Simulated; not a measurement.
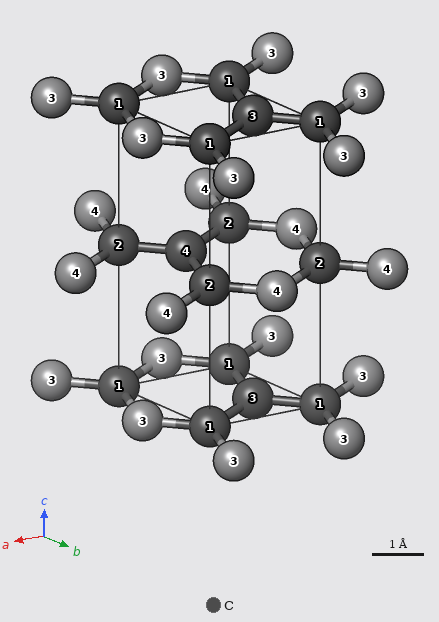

Figure 1. The input geometry (ball-and-stick view of the cell of the calculation, seen at an oblique angle; neighbours outside the cell are drawn fainter; atoms are numbered from 1 in the order of the input). An atom can appear more than once, as a periodic image. Near neighbours in the periodic cell (some may lie outside the picture): C has 3 C at 1.35 Å.

# C: single-point calculation

- system: C (4 atoms in the cell)
- method: DFT PBEsol+D3(BJ), scalar-relativistic, plane waves, PAW, PAW set soft_1, no spin polarisation

The structure derives from an entry of the Crystallography Open Database. Figures and captions count atoms from 1; the log counts them from 0 in places.

**The input**
```yaml
crystal:
  lattice:
    - [2.3428060896, 0.0, 0.0]
    - [-1.1714030448, 2.0289295897, 0.0]
    - [0.0, 0.0, 6.6638776413]
  atoms:
    - { symbol: C, position: [0.0, 0.0, 0.0025] }
    - { symbol: C, position: [0.0, 0.0, 0.5025] }
    - { symbol: C, position: [0.3333333333, 0.6666666667, 0.0025] }
    - { symbol: C, position: [0.6666666667, 0.3333333333, 0.5025] }
basis:
  ecutwfc: 520.0
kpoints:
  mp_grid: { grid: [21, 21, 8] }
hamiltonian:
  xc: pbesol
  pseudopotentials: { kind: paw, paw: { folder: soft_1 } }
  dispersion: d3bj
scf:
  occupations: { method: gaussian, width: 0.15 }
output:
  forces: true
  stress: true
  eigenvalues: true
  write_density: true
  write_potential: true
  elf: true
  volumetric_format: npy
```

Command:
```bash
dft run input.yaml --threads 2 --pin off --max-ram 4096MiB --backend cpu --events-out ev --progress --plain --runs-dir out
```

**The program's output**
```
Warning: [file] the record states the generating functional pbe (its physics header spells it `PBE`), which answers neither for hamiltonian.xc's functional nor for the pbesol family's — results may be inconsistent (PPs are generated against a specific XC)
Engine: dft, aarch64-unknown-linux-gnu
Pseudopotentials: kind: paw
Pseudopotential: C, paw, valence charge 4, recommended cutoff 420 eV (normal), [file]
Functional definition: PBEsol
  exchange = pbesol_x
  correlation = pbesol_c
Crystal: 4 atoms, lattice volume = 31.676 Å³
Basis set: ecut = 520 eV, 859 PW (Γ), exchange–correlation on 36×36×100 points (8 copies of the dense FFT grid, shifted against one another)
Bands: 12, of which v1, the nominal top of the filled ones, is band 8 counted from 1 (7 counted from 0)
Symmetry: 24 space group operations
Space group: P63/mmc (ITA 194), of the structure as read, at distance tolerance 3.2e-5 Å
k-points: 240 of 3528
Non-local potential: C, projectors of the file, l = 0: 2, l = 1: 2, l = 2: 1
PAW form: soft (Blöchl's): semilocal exchange-correlation on the pseudo side does not see the compensation charge
PAW frozen core: C, regenerated for the run's functional, and the local potential with it (the file was generated under x = pbe(κ = 0.804, μ = 0.2195149727645171), c = pbe(β = 0.06672455060314922))
PAW one-centre angular grid: C, 110 points (default); XC on 64 Gauss nodes
Initial density: superposition of atomic densities (chi_scale 0.1, normalization cell)
Initial wavefunctions: pseudopotential atomic-orbital guess
Functional: x = pbesol(κ = 0.804, μ = 0.12345679012345678), c = pbesol(β = 0.046)
SCF iter   1: F=—  HF=-989.752203 eV  |F-HF|=—  |Δ(HF+E_count)|=         —  Δρ=1.62e-1  dr2=7.25e0  ethr=3.10e-3  ⟨swp⟩=5.4  Hψ=16336  notcnv=0
preconditioner: auto → none  [metal: Δε(μ)=0.002 eV  Ē_g=17.970 eV  σ=0.150 eV  W_gap=0.01  n_scr=4 (ndim 8)  ℏωp=26.4 eV  f_vac=0.000  D(μ)=0.08/eV (n_scr^D=0)  sad-step TF]
SCF iter   2: F=—  HF=-987.898253 eV  |F-HF|=—  |Δ(HF+E_count)|=    1.85e0  Δρ=9.44e-2  dr2=3.02e0  ethr=3.10e-3  ⟨swp⟩=2.3  Hψ=7442  notcnv=0
SCF iter   3: F=—  HF=-986.480601 eV  |F-HF|=—  |Δ(HF+E_count)|=    1.42e0  Δρ=9.93e-3  dr2=1.37e-2  ethr=3.10e-3  ⟨swp⟩=3.5  Hψ=8626  notcnv=0
SCF iter   4: F=—  HF=-986.488995 eV  |F-HF|=—  |Δ(HF+E_count)|=   8.39e-3  Δρ=1.09e-3  dr2=2.79e-4  ethr=8.58e-5  ⟨swp⟩=2.3  Hψ=5874  notcnv=0
SCF iter   5: F=—  HF=-986.489252 eV  |F-HF|=—  |Δ(HF+E_count)|=   2.57e-4  Δρ=1.63e-4  dr2=6.66e-6  ethr=1.74e-6  ⟨swp⟩=2.6  Hψ=4813  notcnv=0
SCF iter   6: F=—  HF=-986.489278 eV  |F-HF|=—  |Δ(HF+E_count)|=   2.67e-5  Δρ=2.79e-5  dr2=1.36e-7  ethr=4.16e-8  ⟨swp⟩=2.0  Hψ=4613  notcnv=0
SCF iter   7: F=-986.489278 eV  HF=-986.489278 eV  |F-HF|=4.56e-9  |Δ(HF+E_count)|=   6.59e-8  Δρ=6.90e-6  dr2=9.62e-9  ethr=6.25e-10  ⟨swp⟩=11.0  Hψ=24188  notcnv=0
SCF 1 converged in 7 iterations: F = -986.489278 eV  dr2 = 9.62e-9
  greatest PAW one-centre occupation: 0.706 electrons in one spin orbital (limit 2), on the C atom at site 1 (counted from 0), in its partial waves of l = 0
```

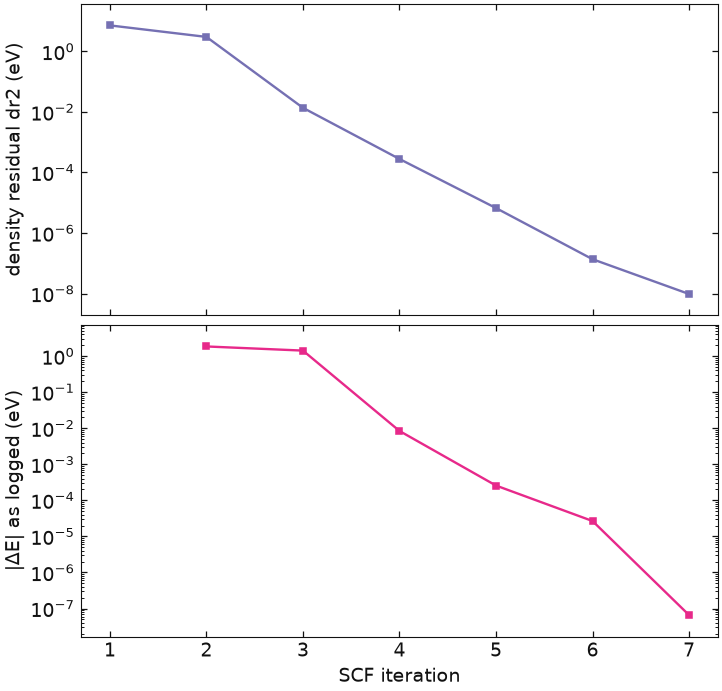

Figure 2. Convergence of the self-consistent field: density residual dr2 and size of the energy change against the SCF iteration. The residual falls at every step.

```
SCF converged after 7 iterations
Free energy (F): -986.489278 eV
Harris-Foulkes:  -986.489278 eV  (|F-HF|=4.56e-9)
Internal energy: -986.488408 eV  (E = F + TS)
E sigma→0 (E₀):  -986.488843 eV
Entropy (-TS):   -0.000870 eV (-0.217 meV/atom)
Fermi energy:    8.181554 eV
--- Per-component energies (eV) ---
  E_band       = -24.039743
  E_kinetic    = 371.905078
  E_local      = -621.984369  (includes V_loc(G=0)·N_el)
  E_nonlocal   = 98.036197
  E_hartree    = 199.209715
  E_xc         = -190.841890
  E_vxc        = -236.177591  (∫ρ·V_xc dr)
  E_paw        = -386.908037  (= ΣΔE_a)
  E_vpaw       = -34.240438  (= ΣTr[D̂ρ^β])
  E_aug_tail   = 0.000000  (compensation charges beyond the density's cutoff)
  E_ewald      = -455.574176
  E_disp       = -0.415328  (pairwise vdW)
  E_core_change = 0.084402  (= ΣΔE_core)
  E_smearing   = -0.000870  (= −TS)
  E_closure    = -0.000000  (closes the sum)
  Σ components = -986.489278   (vs F -986.489278, Δ=0.00e0)
--- Forces (eV/Å), atoms counted from 1 ---
  atom   1  C     -0.00000000    -0.00000000     0.00000000
  atom   2  C     -0.00000000     0.00000000     0.00000000
  atom   3  C      0.00000000     0.00000000     0.00000000
  atom   4  C     -0.00000000    -0.00000000     0.00000000
  max |Σ_I F_I| component: 7.40e-17 eV/Å
--- Stress (GPa, compression-positive) ---
       77.571712       0.000000       0.000000
       -0.000000      77.571712       0.000000
        0.000000       0.000000      -0.610290
  P = ⅓ Tr σ = 51.5110 GPa (515.110 kbar)
--- Band table (eV; the first three rows and the last of 240) ---
  k-point 0: bands = ["-12.6756", "-12.3712", "-1.4613", "0.5113", "5.3136", "5.3136", "5.3287", "5.3287", "11.6769", "17.5693", "17.5693", "17.6162"]
  k-point 1: bands = ["-12.6647", "-12.3836", "-1.3979", "0.4189", "5.3142", "5.3142", "5.3281", "5.3281", "11.8724", "17.5711", "17.5711", "17.6143"]
  k-point 2: bands = ["-12.6335", "-12.4184", "-1.2137", "0.1668", "5.3158", "5.3158", "5.3265", "5.3265", "12.4326", "16.7567", "17.5760", "17.5760"]
  k-point 239: bands = ["-4.7567", "-4.7567", "-4.7512", "-4.7512", "-3.5614", "-3.5614", "8.1811", "8.1811", "8.1981", "8.1981", "18.3973", "18.3973"]
```

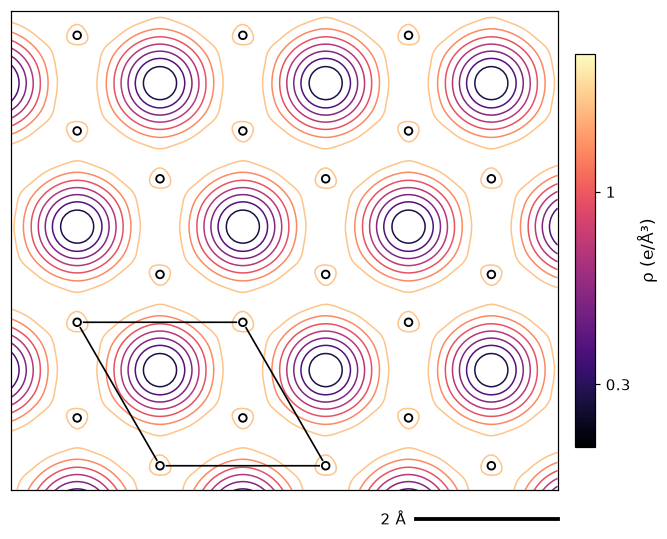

Figure 3. Valence pseudo-density on the (001) plane of the conventional cell. Circles mark the nuclei in the plane (C). C–C (1.35 Å): ρ at the midpoint is about 2.3 e/Å³, a local maximum along the line. Away from the nuclei the density in this plane falls to 0.2 e/Å³ at its lowest. In a PAW calculation such maps are meaningful between the atoms, not at the nuclei.

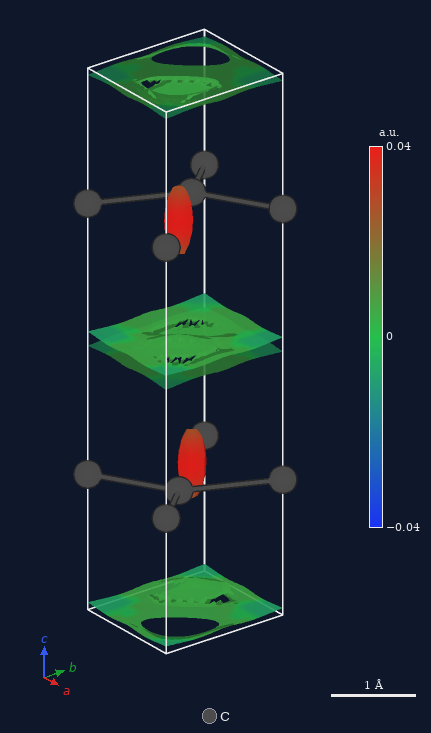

Figure 4. Non-covalent interaction (NCI) plot: the surface where the reduced density gradient is 0.4, for densities under 0.05 a.u., coloured by sign(λ₂)ρ; seen slightly off an axis. The outline is the cell set on symmetry axes. Sheets between layers or molecules: weak, van der Waals-like contact (green) (×2)

**Summary**

| quantity | value |
| --- | --- |
| outcome | converged |
| space group (tolerance 0.01 Å) | P6₃/mmc (194) |
| electrons treated | 16 |
| free energy | −986.4893 eV |
| Fermi energy | 8.182 eV |
| gap on the k-point mesh | none (metallic) |
| pressure | 51.51 GPa |
| largest force (length of the vector) | under 0.001 eV/Å |
| hardware | 2 threads of Arm Neoverse N1, 98 GiB of memory available, shared host |
| wall time | 9.2 s (CPU time 17 s) |
| peak memory | 0.37 GiB |

**Remarks**

The program warns: the PAW datasets were made with another functional.
